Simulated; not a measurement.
## Single-point calculation of Hf$_{7}$O$_{16}$ (charge −3) (part 1 of 2)

Hf$_{7}$O$_{16}$ (defect cell, 23 atoms in the cell, total charge −3), computed with DFT, PBEsol, plane waves, PAW, spin-polarised.

The structure derives from a Materials Project entry. Figures and captions count atoms from 1; the log counts them from 0 in places.

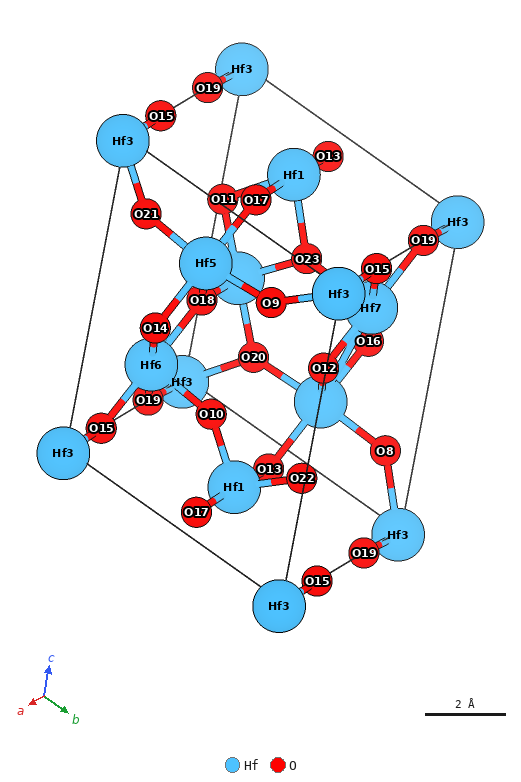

*The structure as given in the input (ball-and-stick view of the cell of the calculation, seen slightly off an axis; atoms are numbered from 1 in the order of the input). An atom can appear more than once, as a periodic image.*

Results in brief

| quantity | value |
| --- | --- |
| outcome | converged |
| electrons treated | 281 |
| free energy | −118154.6662 eV |
| Fermi energy | 10.383 eV |
| gap on the k-point mesh | 0.01 eV |
| net moment of the cell | 1.00 μB |
| integrated absolute moment | 1.17 μB |
| largest force (length of the vector) | 0.165 eV/Å |
| hardware | 4 threads of Arm Neoverse N1, 24 GiB of memory available, shared host |
| wall time | 72 s (CPU time 4.7 min) |
| peak memory | 1.3 GiB |

Remarks

Settings chosen away from the usual ones: kpoints.mp_grid.shift set to [0.5, 0.5, 0.5] (from [0.0, 0.0, 0.0]). The cell is charged and computed with a neutralising background, so its energy and pressure depend on the cell and aren't those of a real crystal. Spin–orbit coupling is left out, which matters for Hf. The k-point mesh is coarse for a cell of this size, so the results may not be converged.

The input
```yaml
crystal:
  lattice:
    - [-4.8301248136, -4.8301248136, 0.0]
    - [-4.8301248136, 4.8301248136, 0.0]
    - [4.8301248136, 0.0, -6.4194328958]
  atoms:
    - { symbol: Hf, position: [0.5090876305, 0.5055959415, 0.0125000624] }
    - { symbol: Hf, position: [0.2504092265, 0.2470643409, 0.4954722227] }
    - { symbol: Hf, position: [-0.0082697741, -0.0114327151, -0.0215604013] }
    - { symbol: Hf, position: [0.1336965301, 0.6299896188, 0.261293345] }
    - { symbol: Hf, position: [0.8766573744, 0.373300089, 0.7478729161] }
    - { symbol: Hf, position: [0.6240866041, 0.120831056, 0.2429548218] }
    - { symbol: Hf, position: [0.3671212761, 0.8641275226, 0.7295709583] }
    - { symbol: O, position: [0.1272510435, 0.9295413536, 0.2490762509] }
    - { symbol: O, position: [0.8899022543, 0.6766191826, 0.7741580578], spin: 0.5 }
    - { symbol: O, position: [0.6107165502, 0.3979503839, 0.2167937577], spin: 0.5 }
    - { symbol: O, position: [0.3735007382, 0.175915717, 0.7418434238] }
    - { symbol: O, position: [0.4390675622, 0.7472103423, 0.4957184151], spin: 0.5 }
    - { symbol: O, position: [0.1971393258, 0.496988537, -0.0047096798] }
    - { symbol: O, position: [0.9461468866, 0.2470189508, 0.4953700167] }
    - { symbol: O, position: [0.6970955515, -0.0029091731, -0.0045044563] }
    - { symbol: O, position: [0.0617349335, 0.7469594852, 0.4951748805], spin: 0.5 }
    - { symbol: O, position: [0.8036667657, 0.4971007199, -0.0045433516] }
    - { symbol: O, position: [0.5545808508, 0.2471196713, 0.4955239493] }
    - { symbol: O, position: [0.3035749305, -0.0028513325, -0.0044455185] }
    - { symbol: O, position: [0.1272382005, 0.3182353529, 0.2490915795] }
    - { symbol: O, position: [0.8898799145, 0.0962769696, 0.7741875383], spin: 0.5 }
    - { symbol: O, position: [0.6106674263, 0.8175491939, 0.2167672652], spin: 0.5 }
    - { symbol: O, position: [0.3734782668, 0.5646208414, 0.7418401984] }
  host:
    lattice:
      - [4.8301248136, 0.0, 0.0]
      - [0.0, 4.8301248136, 0.0]
      - [0.0, 0.0, 3.2097164479]
    atoms:
      - { symbol: Hf, position: [0.0, 0.0, 0.0] }
      - { symbol: Hf, position: [0.5, 0.5, 0.5] }
      - { symbol: O, position: [0.194969903, 0.805030097, 0.5] }
      - { symbol: O, position: [0.305030097, 0.305030097, 0.0] }
      - { symbol: O, position: [0.694969903, 0.694969903, 0.0] }
      - { symbol: O, position: [0.805030097, 0.194969903, 0.5] }
total_charge: -3
basis:
  ecutwfc: 420
  xc_grid: 2
kpoints:
  mp_grid: { grid: [2, 2, 2], shift: [0.5, 0.5, 0.5] }
hamiltonian:
  xc: pbesol
scf:
  occupations: { method: gaussian, width: 0.01 }
output:
  forces: true
  eigenvalues: true
magnetization:
  spin_polarized: true
```

Command:
```bash
dft run input.yaml --threads 4 --pin off --max-ram 10240MiB --backend cpu --events-out ev --progress --plain --runs-dir out
```

The program's output
```
Engine: dft, aarch64-unknown-linux-gnu
Pseudopotentials: kind: paw
Pseudopotential: Hf, paw, valence charge 26, recommended cutoff 420 eV (normal), Hf.paw
Pseudopotential: O, paw, valence charge 6, recommended cutoff 420 eV (normal), O.paw
Functional definition: PBEsol
  exchange = pbesol_x
  correlation = pbesol_c
Crystal: 23 atoms, lattice volume = 299.532 Å³
Basis set: ecut = 420 eV, 5841 PW (Γ), exchange–correlation on 96×96×108 points (8 copies of the dense FFT grid, shifted against one another)
Bands: 171, of which v1, the nominal top of the filled ones, is band 141 counted from 1 (140 counted from 0)
Symmetry: 1 space group operations
Space group: P1 (ITA 1), of the structure as read, at distance tolerance 6.7e-5 Å
Magnetic group: BNS 1.1 (UNI 1), of the structure as read, at distance tolerance 6.7e-5 Å
k-points: 4 of 8 (time reversal used)
Non-local potential: Hf, projectors of the file, l = 0: 3, l = 1: 2, l = 2: 2, l = 3: 3
Non-local potential: O, projectors of the file, l = 0: 2, l = 1: 2, l = 2: 1
PAW form: soft (Blöchl's): semilocal exchange-correlation on the pseudo side does not see the compensation charge
PAW frozen core: Hf, regenerated for the run's functional, and the local potential with it (the file was generated under x = pbe(κ = 0.804, μ = 0.2195149727645171), c = pbe(β = 0.06672455060314922))
PAW frozen core: O, regenerated for the run's functional, and the local potential with it (the file was generated under x = pbe(κ = 0.804, μ = 0.2195149727645171), c = pbe(β = 0.06672455060314922))
PAW one-centre angular grid: Hf, 590 points (default); XC on 64 Gauss nodes
PAW one-centre angular grid: O, 110 points (default); XC on 64 Gauss nodes
Initial density: superposition of atomic densities (chi_scale 0.1, normalization cell, long waves kept (reshape's long-wave potential 0.15 eV rms))
Starting moments: Σ|m| = 3 μB on 6 of 23 sites
Initial wavefunctions: pseudopotential atomic-orbital guess
Functional: x = pbesol(κ = 0.804, μ = 0.12345679012345678), c = pbesol(β = 0.046)
SCF iter   1: F=—  HF=-118150.911971 eV  |F-HF|=—  |Δ(HF+E_count)|=         —  Δρ=5.20e-2 (↑5.20e-2 ↓3.97e-2)  dr2=2.01e1  dr2_m=5.22e-1  M=1.000 μB ∫|m|=1.293 μB  β_m=0.30  ethr=3.10e-3  ⟨swp⟩=5.0  Hψ=4066  notcnv=0  defer=73
Mixer restart at iter 1: flushing history
preconditioner: auto → Kerker (q_TF=auto, 2.699 Å⁻¹)  [metal: Δε(μ)=0.006 eV  Ē_g=17.920 eV  σ=0.010 eV  W_gap=0.35  n_scr=104 (ndim 8)  ℏωp=35.1 eV  f_vac=0.045  D(μ)=57.78/eV (n_scr^D=1056)]
spin=Collinear: Kerker preconditioning applied to the charge; magnetization (m = ρ↑ − ρ↓) channel mixes plain (no charge-response kernel on spin).
SCF iter   2: F=—  HF=-118147.768720 eV  |F-HF|=—  |Δ(HF+E_count)|=    3.14e0  Δρ=2.96e-2 (↑2.96e-2 ↓2.50e-2)  dr2=7.31e0  dr2_m=2.80e-1  M=1.000 μB ∫|m|=1.240 μB  β_m=0.47  ethr=3.10e-3  ⟨swp⟩=2.0  Hψ=1684  notcnv=0  defer=194
SCF iter   3: F=—  HF=-118151.922171 eV  |F-HF|=—  |Δ(HF+E_count)|=    4.15e0  Δρ=1.50e-2 (↑9.60e-3 ↓1.50e-2)  dr2=1.82e0  dr2_m=6.79e-2  M=1.000 μB ∫|m|=1.186 μB  β_m=0.73  ethr=2.60e-3  ⟨swp⟩=2.0  Hψ=1621  notcnv=0  defer=194
SCF iter   4: F=—  HF=-118154.830025 eV  |F-HF|=—  |Δ(HF+E_count)|=    2.91e0  Δρ=6.18e-3 (↑5.85e-3 ↓6.18e-3)  dr2=3.86e-1  dr2_m=1.46e-2  M=1.000 μB ∫|m|=1.157 μB  β_m=0.66  ethr=6.46e-4  ⟨swp⟩=2.0  Hψ=2484  notcnv=0  defer=194
SCF iter   5: F=—  HF=-118154.637343 eV  |F-HF|=—  |Δ(HF+E_count)|=   1.93e-1  Δρ=3.27e-3 (↑3.24e-3 ↓3.27e-3)  dr2=1.18e-1  dr2_m=4.37e-3  M=1.000 μB ∫|m|=1.163 μB  β_m=0.83  ethr=1.37e-4  ⟨swp⟩=2.0  Hψ=2278  notcnv=0  defer=194
SCF iter   6: F=—  HF=-118154.655454 eV  |F-HF|=—  |Δ(HF+E_count)|=         —  Δρ=1.24e-3 (↑1.24e-3 ↓1.19e-3)  dr2=1.72e-2  dr2_m=4.60e-4  M=1.000 μB ∫|m|=1.167 μB  β_m=0.83  ethr=4.22e-5  ⟨swp⟩=2.1  Hψ=2228  notcnv=0  defer=194
Mixer restart at iter 6: flushing history
preconditioner: auto → Resta (q_TF=auto, 2.699 Å⁻¹)  ε∞=4.9  [insulator: Δε(μ)=0.015 eV  Ē_g=17.691 eV  σ=0.010 eV  W_gap=0.72  n_scr=104 (ndim 8)  ℏωp=35.1 eV  f_vac=0.101  D(μ)=17.54/eV (n_scr^D=178)  ε∞_Penn≈4.9]
spin=Collinear: Resta preconditioning applied to the charge; magnetization (m = ρ↑ − ρ↓) channel mixes plain (no charge-response kernel on spin).
SCF iter   7: F=—  HF=-118154.664286 eV  |F-HF|=—  |Δ(HF+E_count)|=   8.83e-3  Δρ=7.68e-4 (↑5.30e-4 ↓7.68e-4)  dr2=5.67e-3  dr2_m=1.67e-4  M=1.000 μB ∫|m|=1.167 μB  β_m=0.82  ethr=6.13e-6  ⟨swp⟩=2.0  Hψ=2568  notcnv=0  defer=194
SCF iter   8: F=—  HF=-118154.666037 eV  |F-HF|=—  |Δ(HF+E_count)|=   1.75e-3  Δρ=3.37e-4 (↑3.17e-4 ↓3.37e-4)  dr2=1.32e-3  dr2_m=4.96e-5  M=1.000 μB ∫|m|=1.166 μB  β_m=0.79  ethr=2.02e-6  ⟨swp⟩=2.0  Hψ=2542  notcnv=0  defer=194
SCF iter   9: F=—  HF=-118154.666091 eV  |F-HF|=—  |Δ(HF+E_count)|=   5.37e-5  Δρ=2.08e-4 (↑2.08e-4 ↓1.91e-4)  dr2=4.15e-4  dr2_m=3.79e-6  M=1.000 μB ∫|m|=1.166 μB  β_m=0.69  ethr=4.70e-7  ⟨swp⟩=2.0  Hψ=2538  notcnv=0  defer=194
SCF iter  10: F=—  HF=-118154.666090 eV  |F-HF|=—  |Δ(HF+E_count)|=   1.07e-6  Δρ=7.04e-5 (↑5.15e-5 ↓7.04e-5)  dr2=5.07e-5  dr2_m=1.89e-6  M=1.000 μB ∫|m|=1.165 μB  β_m=0.84  ethr=1.48e-7  ⟨swp⟩=2.0  Hψ=2492  notcnv=0  defer=194
SCF iter  11: F=—  HF=-118154.666153 eV  |F-HF|=—  |Δ(HF+E_count)|=   6.28e-5  Δρ=3.07e-5 (↑2.80e-5 ↓3.07e-5)  dr2=7.56e-6  dr2_m=5.18e-7  M=1.000 μB ∫|m|=1.165 μB  β_m=0.92  ethr=1.81e-8  ⟨swp⟩=2.0  Hψ=2351  notcnv=0  defer=194
SCF iter  12: F=—  HF=-118154.666159 eV  |F-HF|=—  |Δ(HF+E_count)|=   6.34e-6  Δρ=1.30e-5 (↑1.28e-5 ↓1.30e-5)  dr2=1.25e-6  dr2_m=9.78e-8  M=1.000 μB ∫|m|=1.165 μB  β_m=0.88  ethr=2.69e-9  ⟨swp⟩=2.0  Hψ=2288  notcnv=0  defer=194
SCF iter  13: F=—  HF=-118154.666160 eV  |F-HF|=—  |Δ(HF+E_count)|=   6.46e-7  Δρ=6.78e-6 (↑3.21e-6 ↓6.78e-6)  dr2=2.74e-7  dr2_m=3.24e-8  M=1.000 μB ∫|m|=1.165 μB  β_m=0.94  ethr=4.45e-10  ⟨swp⟩=2.0  Hψ=2469  notcnv=0  defer=194
SCF iter  14: F=—  HF=-118154.666160 eV  |F-HF|=—  |Δ(HF+E_count)|=   2.12e-7  Δρ=2.28e-6 (↑2.28e-6 ↓2.26e-6)  dr2=6.88e-8  dr2_m=9.44e-10  M=1.000 μB ∫|m|=1.165 μB  β_m=0.75  ethr=9.73e-11  ⟨swp⟩=2.0  Hψ=2492  notcnv=0  defer=194
SCF iter  15: F=—  HF=-118154.666160 eV  |F-HF|=—  |Δ(HF+E_count)|=   3.83e-8  Δρ=6.16e-6 (↑1.45e-6 ↓6.16e-6)  dr2=2.08e-7  dr2_m=1.88e-8  M=1.000 μB ∫|m|=1.165 μB  β_m=0.72  ethr=2.45e-11  ⟨swp⟩=2.5  Hψ=2496  notcnv=0  defer=194
SCF iter  16: F=—  HF=-118154.666160 eV  |F-HF|=—  |Δ(HF+E_count)|=  4.22e-10  Δρ=2.77e-6 (↑4.81e-7 ↓2.77e-6)  dr2=4.31e-8  dr2_m=4.44e-9  M=1.000 μB ∫|m|=1.165 μB  β_m=0.86  ethr=2.45e-11  ⟨swp⟩=9.4  Hψ=5536  notcnv=0
SCF iter  17: F=—  HF=-118154.666160 eV  |F-HF|=—  |Δ(HF+E_count)|=   4.35e-9  Δρ=3.15e-6 (↑2.99e-7 ↓3.15e-6)  dr2=4.95e-8  dr2_m=6.05e-9  M=1.000 μB ∫|m|=1.165 μB  β_m=0.73  ethr=1.53e-11  ⟨swp⟩=3.0  Hψ=3321  notcnv=0
SCF iter  18: F=—  HF=-118154.666160 eV  |F-HF|=—  |Δ(HF+E_count)|=   1.91e-9  Δρ=1.33e-6 (↑1.31e-7 ↓1.33e-6)  dr2=8.71e-9  dr2_m=1.11e-9  M=1.000 μB ∫|m|=1.165 μB  β_m=0.66  ethr=1.53e-11  ⟨swp⟩=3.0  Hψ=2804  notcnv=0
SCF iter  19: F=-118154.666160 eV  HF=-118154.666160 eV  |F-HF|=6.11e-10  |Δ(HF+E_count)|=  3.93e-10  Δρ=4.22e-7 (↑5.61e-8 ↓4.22e-7)  dr2=7.66e-10  dr2_m=1.25e-10  M=1.000 μB ∫|m|=1.165 μB  ethr=3.10e-12  ⟨swp⟩=2.5  Hψ=2531  notcnv=0
SCF 1 converged in 19 iterations: F = -118154.666160 eV  dr2 = 7.66e-10
  greatest PAW one-centre occupation: 0.999 electrons in one spin orbital (limit 2), on the Hf atom at site 4 (counted from 0), in its partial waves of l = 3
```

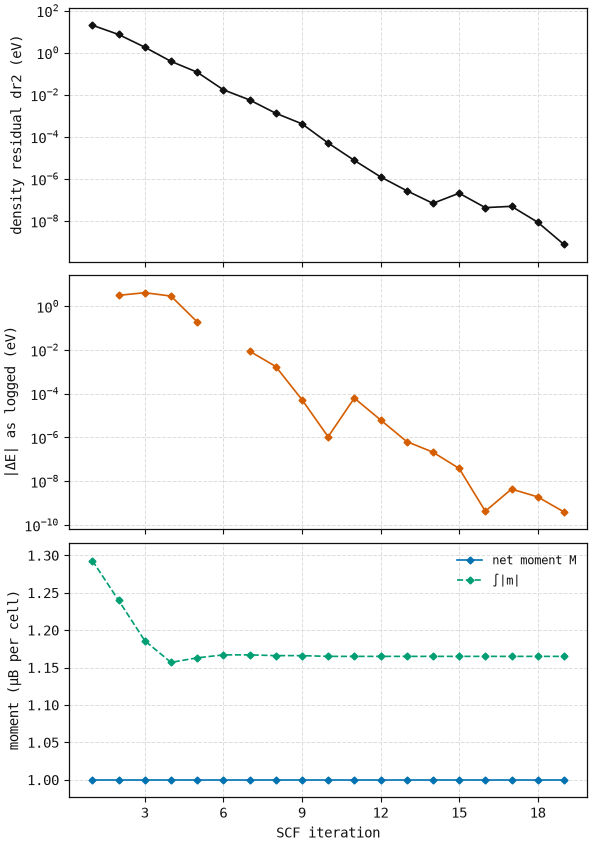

*Convergence of the self-consistent field: density residual dr2, size of the energy change and magnetic moment against the SCF iteration.*

The residual comes down, with one marked jump up, by a factor of about 3, at step 15. The net moment stays at 1.0 μB per cell.

```
SCF converged after 19 iterations
Magnetization: 1.0000 μB (141.0000 up, 140.0000 down)
Absolute magnetization: 1.1708 μB (∫|ρ↑−ρ↓|, with the PAW one-centre terms)
Spin contamination: 0.0018 ħ² per cell (⟨S²⟩ above its minimum at these occupations)
Per-site moments (μB) at R_I (Å): [(-0.004729385767493379, 0.8013083820538867), (-0.001537628515608767, 0.8517403805698434), (-0.004727355293809639, 0.8013168384489957), (-0.0017488052573547707, 0.8163532571310331), (-0.0034114057304106596, 0.8205924907358312), (-0.0034115087778735366, 0.820603533625108), (-0.0017461818371261816, 0.8163494358366182), (0.02005022484366515, 0.8517738829218656), (0.11505343558073826, 0.8013168384489957), (0.11495469251016548, 0.8013083820538867), (0.020072454083836597, 0.8517403805698434), (0.03498115855057314, 0.8163532571310331), (0.07694974068024299, 0.8559498186216941), (0.020943988410274623, 0.8571810822140896), (0.07489473476242486, 0.8554195368897762), (0.03497867515221055, 0.8163494358366182), (0.07506843221607547, 0.8552438832049863), (0.02094599661539581, 0.8569965617777239), (0.07684519449196534, 0.8557784342161512), (0.020102673032729796, 0.8518086011879497), (0.1150802149971697, 0.8013230417370122), (0.11511017802809133, 0.8013178532021569), (0.020047006826268116, 0.8518032223011825)]
Free energy (F): -118154.666160 eV
Harris-Foulkes:  -118154.666160 eV  (|F-HF|=6.11e-10)
Internal energy: -118154.665197 eV  (E = F + TS)
E sigma→0 (E₀):  -118154.665678 eV
Entropy (-TS):   -0.000963 eV (-0.042 meV/atom)
Fermi energy:    10.383106 eV
--- Per-component energies (eV) ---
  E_band       = -829.636754
  E_kinetic    = 5803.206051
  E_local      = -50622.304271  (includes V_loc(G=0)·N_el)
  E_nonlocal   = -7874.496433
  E_hartree    = 22953.764096
  E_xc         = -3275.591390
  E_vxc        = -3391.217132  (∫ρ·V_xc dr)
  E_paw        = -50102.271174  (= ΣΔE_a)
  E_vpaw       = 9347.606667  (= ΣTr[D̂ρ^β])
  E_aug_tail   = 0.039765  (compensation charges beyond the density's cutoff)
  E_ewald      = -35046.334088
  E_core_change = 9.322248  (= ΣΔE_core)
  E_smearing   = -0.000963  (= −TS)
  E_closure    = 0.000000  (closes the sum)
  E_deformation_potential = -58.615792  (in the stress; not in F)
  Σ components = -118154.666160   (vs F -118154.666160, Δ=0.00e0)
```
